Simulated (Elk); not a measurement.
# A spectrum of AlP on a coarse and a fine mesh

AlP (space group F4̄3m, No. 216); a = 5.463 Å. Two runs with PBEsol in Elk differ in the mesh of k-points alone. The plot shows ε₂, with Lorentzian lines of 0.20 eV full width.

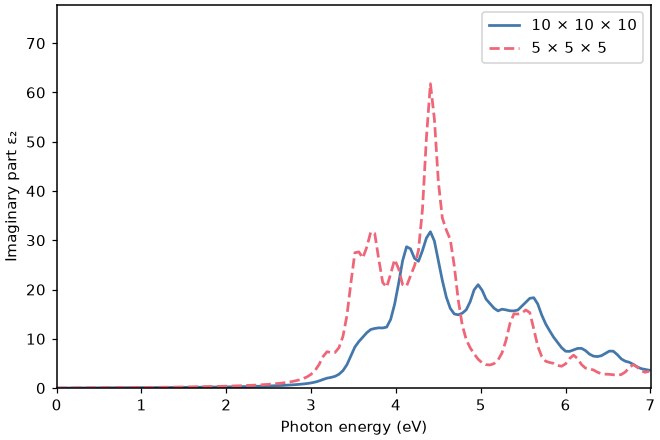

The two curves differ by up to 49 % of the tallest peak. The coarse mesh has peaks at 3.7 and 4.4 eV where the fine one gives less than two thirds of the height. With few points each transition shows as a line of its own, so such peaks belong largely to the sampling, not to the crystal. The finer curve still shows ripples too, so it isn't settled either. The dielectric constant ε∞ changes as well, from 10.81 to 8.94.

Values given without a source come from calculations.

Measured cost of this study's runs, whether or not they are used above (Elk, PBEsol, LAPW, AlP, 2 atoms), all on 4 threads of AMD EPYC 9R45 (Zen 5), shared host:

| run | k-mesh | wall time |
| --- | --- | --- |
| SCF | 10×10×10 | 5.9 s |
| independent-particle spectrum | 10×10×10 | 0.55 s |
| SCF | 5×5×5 | 2 s |
| independent-particle spectrum | 5×5×5 | 0.15 s |

Each time is that of one step. Some steps read the files of earlier runs, which need not all be listed here.
